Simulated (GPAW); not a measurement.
# Near-edge structure at the O K edge of MgCr2O4 (Fd-3m)

What does one-electron theory with a core hole give for the O K edge of MgCr2O4 (Fd-3m)?

Main program and level: GPAW 26.7.0; X-ray absorption from dipole matrix elements to empty bands, plane-wave PAW LDA+U.

## (1) The structure

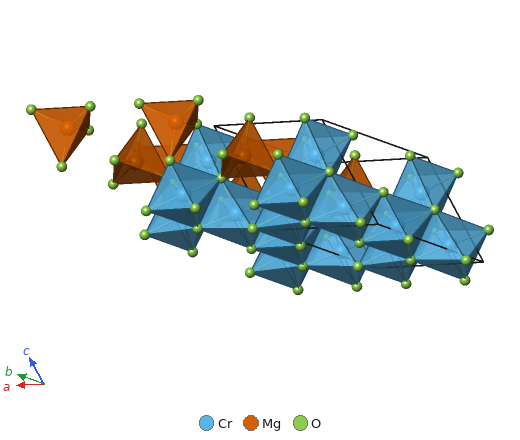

The cell as given, from a free direction (chromium blue, magnesium orange, oxygen green). 2×2×1 cells are drawn. Some periodic images of atoms are drawn too.

## (2) Ground state of the crystal

A plain self-consistent run shows whether there is a gap and which moments survive; both decide the set-up of the core-hole run.

The input, scf.py:

```python
import numpy as np
from ase import Atoms
from ase.parallel import parprint, paropen
from gpaw import GPAW, PW, FermiDirac, Mixer, MixerDif, setup_paths
from gpaw.test import gen
setup_paths.insert(0, '.')
gen('O', name='nch1s', xcname='LDA', corehole=(1, 0, 0), write_xml=True)
from gpaw.mpi import world
world.barrier()

atoms = Atoms('Cr4Mg2O8',
    cell=[[0, 4.1644, 4.1644],
     [4.1644, 0, 4.1644],
     [4.1644, 4.1644, 0]],
    scaled_positions=[[0.125, 0.625, 0.125],
     [0.125, 0.125, 0.625],
     [0.625, 0.125, 0.125],
     [0.125, 0.125, 0.125],
     [0.75, 0.75, 0.75],
     [0.5, 0.5, 0.5],
     [0.886285, 0.886285, 0.341145],
     [0.363715, 0.908855, 0.363715],
     [0.886285, 0.886285, 0.886285],
     [0.908855, 0.363715, 0.363715],
     [0.886285, 0.341145, 0.886285],
     [0.363715, 0.363715, 0.908855],
     [0.341145, 0.886285, 0.886285],
     [0.363715, 0.363715, 0.363715]],
    magmoms=[3.0, -3.0, 3.0, -3.0, 0.0, 0.0, 0.0, 0.0, 0.0, 0.0, 0.0, 0.0, 0.0, 0.0],
    pbc=True)
atoms.calc = calc = GPAW(legacy_gpaw=True, mode=PW(500, force_complex_dtype=True), xc='LDA', setups={'Cr': ':d,3', 6: 'nch1s'},
    kpts={'size': (3, 3, 3), 'gamma': True}, occupations=FermiDirac(0.05),
    charge=0, mixer=MixerDif(0.05, 8, 50), maxiter=150,
    convergence={'density': 0.0001, 'eigenstates': 1e-6}, txt='scf.txt')
energy = atoms.get_potential_energy() + calc.get_reference_energy()
ef = calc.get_fermi_level()
out = dict(energy=energy, fermi=ef, forces=atoms.get_forces().tolist(), magmoms=atoms.get_magnetic_moments().tolist())
parprint(f'all-electron energy {energy:.4f} eV, Fermi level {ef:.4f} eV')
ev = np.array([[calc.get_eigenvalues(k, s) for k in range(len(calc.get_ibz_k_points()))] for s in range(calc.get_number_of_spins())])
out['homo'], out['lumo'], out['counts'] = ev[ev < ef].max(), ev[ev > ef].min(), sorted(set((ev < ef).sum((0, 2)).tolist()))
out['filled'] = (ev[:, 0] < ef).sum(1).tolist()
import json
with paropen('out.json', 'w') as f:
    json.dump(out, f)
```

Launch:

```sh
> OMP_NUM_THREADS=1 mpirun -n 4 gpaw python scf.py
```

Numbers of over 12 decimals in the logs are rounded to 6 here.

What it wrote:

```text
Input parameters:
  convergence: {density: 0.0001,
                eigenstates: 1e-06}
  kpts: {gamma: True,
         size: (3, 3, 3)}
  maxiter: 150
  mixer: {backend: pulay,
          beta: 0.05,
          method: difference,
          nmaxold: 8,
          weight: 50}
  mode: {ecut: 500.0,
         force_complex_dtype: True,
         name: pw}
  occupations: {fixmagmom: False,
                name: fermi-dirac,
                width: 0.05}
  setups: {6: nch1s,
           Cr: :d,3}

Initialize ...

[... PAW data sets ...]

Reference energy: -141184.458027  # eV

Spin-polarized calculation.
Initial magnetic moment: 0.000000

[... convergence settings ...]
Symmetries present (total): 2
  [... symmetry matrices ...]

27 k-points: 3 x 3 x 3 Monkhorst-Pack grid
10 k-points in the irreducible part of the Brillouin zone
       k-points in crystal coordinates                weights
   0:     0.00000000    0.00000000    0.00000000          1/27
   1:     0.00000000    0.00000000    0.33333333          2/27
   2:     0.33333333   -0.33333333    0.00000000          2/27
   3:     0.33333333   -0.33333333    0.33333333          4/27
   4:     0.33333333    0.00000000   -0.33333333          4/27
   5:     0.33333333    0.00000000    0.00000000          4/27
   6:     0.33333333    0.00000000    0.33333333          4/27
   7:     0.33333333    0.33333333   -0.33333333          2/27
   8:     0.33333333    0.33333333    0.00000000          2/27
   9:     0.33333333    0.33333333    0.33333333          2/27

Wave functions: Plane wave expansion
  Cutoff energy: 500.000 eV
  Number of coefficients (min, max): 3655, 3695
  Pulay-stress correction: 0.000000 eV/Ang^3 (de/decut=0.000000)
  Using FFTW library
  Wavefunction extrapolation:
    Improved wavefunction reuse through dual PAW basis

Occupation numbers: Fermi-Dirac:
  width: 0.0500  # eV

Eigensolver
   Davidson(niter=2)

Densities:
  Coarse grid: 32*32*32 grid
  Fine grid: 64*64*64 grid
  Total Charge: 0.000000

Density mixing:
  Method: difference
  Backend: pulay
  Linear mixing parameter: 0.05
  old densities: 8
  Width of damping distribution: 1.1
  Damping of long wavelength oscillations: 50

[... Hamiltonian set-up ...]
Number of atoms: 14
Number of atomic orbitals: 84
Number of bands in calculation: 60
Number of valence electrons: 92
Bands to converge: occupied

... initialized

Initializing position-dependent things.

Density initialized from atomic densities
Creating initial wave functions:
  60 bands from LCAO basis set

                          O
                   O
                       Mg
                     O
              O          O
                  O
                Mg  O
        Cr
             O
            Cr
             Cr
       Cr

Atomic positions and initial magnetic moments

Positions:
   0 Cr     3.123300    1.041100    3.123300    ( 0.0000,  0.0000,  3.0000)
   1 Cr     3.123300    3.123300    1.041100    ( 0.0000,  0.0000, -3.0000)
   2 Cr     1.041100    3.123300    3.123300    ( 0.0000,  0.0000,  3.0000)
   3 Cr     1.041100    1.041100    1.041100    ( 0.0000,  0.0000, -3.0000)
   4 Mg     6.246600    6.246600    6.246600    ( 0.0000,  0.0000,  0.0000)
   5 Mg     4.164400    4.164400    4.164400    ( 0.0000,  0.0000,  0.0000)
   6 O      5.111509    5.111509    7.381691    ( 0.0000,  0.0000,  0.0000)
[...]
11 O      5.299491    5.299491    3.029309    ( 0.0000,  0.0000,  0.0000)
  12 O      7.381691    5.111509    5.111509    ( 0.0000,  0.0000,  0.0000)
  13 O      3.029309    3.029309    3.029309    ( 0.0000,  0.0000,  0.0000)

Unit cell:
           periodic     x           y           z      points  spacing
  1. axis:    yes    0.000000    4.164400    4.164400    32     0.1503
  2. axis:    yes    4.164400    0.000000    4.164400    32     0.1503
[...]
iter:  13  -117.357852c  -3.49  -3.29    +0.0000
iter:  14  -117.358437c  -3.65  -3.50    +0.0000
iter:  15  -117.358660c  -4.02  -3.27    +0.0000
iter:  16  -117.358562c  -4.10  -3.25    +0.0000
iter:  17  -117.358779c  -4.26  -3.55    +0.0000
iter:  18  -117.358823c  -4.44  -3.37    -0.0000
[...]
iter:  21  -117.358859c  -4.82  -4.07c   +0.0000
iter:  22  -117.358891c  -5.00  -4.04c   +0.0000
[...]
iter:  27  -117.358975c  -5.41  -3.68    +0.0000
iter:  28  -117.358942c  -5.52  -3.61    +0.0000
iter:  29  -117.358930c  -5.51  -3.81    +0.0000
iter:  30  -117.358932c  -5.99  -4.17c   +0.0000
iter:  31  -117.358932c  -6.29c -4.32c   +0.0000

Converged after 31 iterations.

Dipole moment: (-4.598475, -4.598475, -4.598476) |e|*Ang

Total magnetic moment: (0.000000, 0.000000, 0.000000)
Local magnetic moments:
   0 Cr ( 0.000000,  0.000000,  2.799445)
   1 Cr ( 0.000000,  0.000000, -2.799445)
   2 Cr ( 0.000000,  0.000000,  2.799445)
   3 Cr ( 0.000000,  0.000000, -2.799447)
   4 Mg ( 0.000000,  0.000000, -0.000000)
   5 Mg ( 0.000000,  0.000000, -0.000000)
   6 O  ( 0.000000,  0.000000, -0.003043)
   7 O  ( 0.000000,  0.000000,  0.003044)
   8 O  ( 0.000000,  0.000000, -0.003044)
   9 O  ( 0.000000,  0.000000,  0.003044)
  10 O  ( 0.000000,  0.000000,  0.003044)
  11 O  ( 0.000000,  0.000000, -0.003043)
  12 O  ( 0.000000,  0.000000,  0.003044)
  13 O  ( 0.000000,  0.000000, -0.003044)

Energy contributions relative to reference atoms: (reference = -141184.458027)

Kinetic:        +35.200393
Potential:      -50.401211
External:        +0.000000
XC:            -102.722368
Entropy (-ST):   -0.000000
Local:           +0.564254
SIC:             +0.000000
--------------------------
Free energy:   -117.358932
Extrapolated:  -117.358932

Spin contamination: 6.266677 electrons
Showing only first 2 kpts
                      Up                     Down
 Kpt  Band  Eigenvalues  Occupancy  Eigenvalues  Occupancy
  0    44      4.26447    1.00000      4.26445    1.00000
  0    45      4.42643    1.00000      4.42641    1.00000
  0    46      9.05259    0.00000      9.05258    0.00000
  0    47      9.14791    0.00000      9.14791    0.00000

  1    44      4.52048    1.00000      4.65573    1.00000
  1    45      4.68759    1.00000      4.67388    1.00000
  1    46      8.97031    0.00000      8.90659    0.00000
  1    47      9.17989    0.00000      9.13481    0.00000

Fermi level: 6.83640

Gap: 3.486 eV
Transition (v -> c):
  (s=0, k=8, n=45, [0.33, 0.33, 0.00]) -> (s=1, k=8, n=46, [0.33, 0.33, 0.00])
No difference between direct/indirect transitions

Forces in eV/Ang:
  0 Cr   -0.00000    0.00000    0.00000
  1 Cr    0.00000    0.00000   -0.00000
  2 Cr    0.00000   -0.00000    0.00000
  3 Cr   -0.00000   -0.00000    0.00000
  4 Mg   -0.00004   -0.00004   -0.00004
  5 Mg    0.00004    0.00004    0.00004
  6 O     0.01156    0.01156   -0.07063
[...]
11 O    -0.01156   -0.01156    0.07063
 12 O    -0.01151    0.01156    0.07070
 13 O     0.01171    0.01171    0.07085
Scalar-relativistic atomic LDA calculation for O (Oxygen, Z=8)
Core hole in 1s state (1s occupation: 2.0)
300 radial gridpoints.
|------------------------------------------------|
|------------------------------------------------|
[... the atom generator's iteration count ...]

Energy contributions:
-------------------------
Kinetic:      +74.266897
XC:            -7.772280
Potential:   -141.018865
-------------------------
Total:        -74.524248

state      eigenvalue         ekin         rmax
-----------------------------------------------
1s^2.0 :   -18.772897    28.821965        0.130
2s^2.0 :    -0.872866     3.204810        0.874
2p^4.0 :    -0.337925     2.553337        0.813
-----------------------------------------------
(units: Bohr and Hartree)

Generating PAW setup
Kinetic energy of the core from tauc = 57.689706
Cutoffs:
rc(s)=1.300
rc(p)=1.130
rc(d)=1.170
rc(vbar)=1.300
rc(comp)=1.260
rc(nct)=1.300

Kinetic energy of the core states: 57.643930
Charge: 0.0
Core electrons: 2.0
Valence electrons: 6.0
Pseudo-core charge: 0.000776
Shape function alpha=6.299
Pseudo-electron charge 5.666261
state    eigenvalue         norm
--------------------------------
2s(2) :    -0.872866     1.079797
*s    :     0.127134
2p(4) :    -0.337925     0.876472
*p    :     0.662075
*d    :     0.000000
--------------------------------

Diagonalizing with gridspacing h=0.050

state   all-electron     PAW
-------------------------------
2s:      -0.872866    -0.873954
2p:      -0.337925    -0.341740
*d:                    0.050276
*f:                    0.077289
-------------------------------
all-electron energy -141301.8170 eV, Fermi level 6.8364 eV
```

Run time: 50 s. Hardware: 4 MPI ranks of Intel Xeon Platinum 8488C (Sapphire Rapids), shared host; peak memory 0.32 GiB; 3.3 min of CPU time.

The mesh shows a gap of 3.49 eV, so the hole is first treated in a charged cell, without the excited electron.

Site moments (μB): 2.80, -2.80, 2.80, -2.80, 0.00, 0.00, 0.00, 0.00, 0.00, 0.00, 0.00, 0.00, 0.00, 0.00.

## (3) Cell without a hole, the energy reference

The photon energy needs a difference of total energies, so the cell and mesh of the coming hole run are first run without a hole.

scf.py: that of step 2 with these lines changed.

```diff
@@ -31,3 +31,3 @@
 atoms.calc = calc = GPAW(legacy_gpaw=True, mode=PW(500, force_complex_dtype=True), xc='LDA', setups={'Cr': ':d,3', 6: 'nch1s'},
-    kpts={'size': (3, 3, 3), 'gamma': True}, occupations=FermiDirac(0.05),
+    kpts={'size': (3, 3, 3), 'gamma': True}, occupations=FermiDirac(0.02),
     charge=0, mixer=MixerDif(0.05, 8, 50), maxiter=150,
```

What it wrote:

```text
Input parameters:
  convergence: {density: 0.0001,
                eigenstates: 1e-06}
  kpts: {gamma: True,
         size: (3, 3, 3)}
  maxiter: 150
  mixer: {backend: pulay,
          beta: 0.05,
          method: difference,
          nmaxold: 8,
          weight: 50}
  mode: {ecut: 500.0,
         force_complex_dtype: True,
         name: pw}
  occupations: {fixmagmom: False,
                name: fermi-dirac,
[...]
2s(2) :    -0.872866     1.079797
*s    :     0.127134
2p(4) :    -0.337925     0.876472
*p    :     0.662075
*d    :     0.000000
--------------------------------

Diagonalizing with gridspacing h=0.050

state   all-electron     PAW
-------------------------------
2s:      -0.872866    -0.873954
2p:      -0.337925    -0.341740
*d:                    0.050276
*f:                    0.077289
-------------------------------
all-electron energy -141301.8170 eV, Fermi level 6.1669 eV
[key lines of the parts left out:]
Converged after 31 iterations.
Dipole moment: (-4.598475, -4.598475, -4.598475) |e|*Ang
Free energy:   -117.358932
Fermi level: 6.16688
```

Elapsed: 53 s, on 4 MPI ranks; peak memory 0.32 GiB.

Reference energy: -141301.817 eV with the cores included.

(Continued in part 2 of 2.)

[Banner, clock and machine lines of the logs are left out without a mark of their own.]

[Logs are printed without paths, hosts, clocks, repeated set-up lines and the standing remarks that a program may print on its own settings, such as how far it seeks lower states.]

[Hosts, paths, dates, database ids (printed as entryN), source tags and the programs' standing remarks are cut or masked in the printed files.]

[Lists of maxima count a maximum above −3 eV only where it reaches 4 % of the highest in the window and stands out from its surroundings by 2 % of it (1.5 % where it reaches 55 %); shoulders and weaker maxima are passed over, and of the rest the first, up to two pre-edge ones and the few strongest are named.]
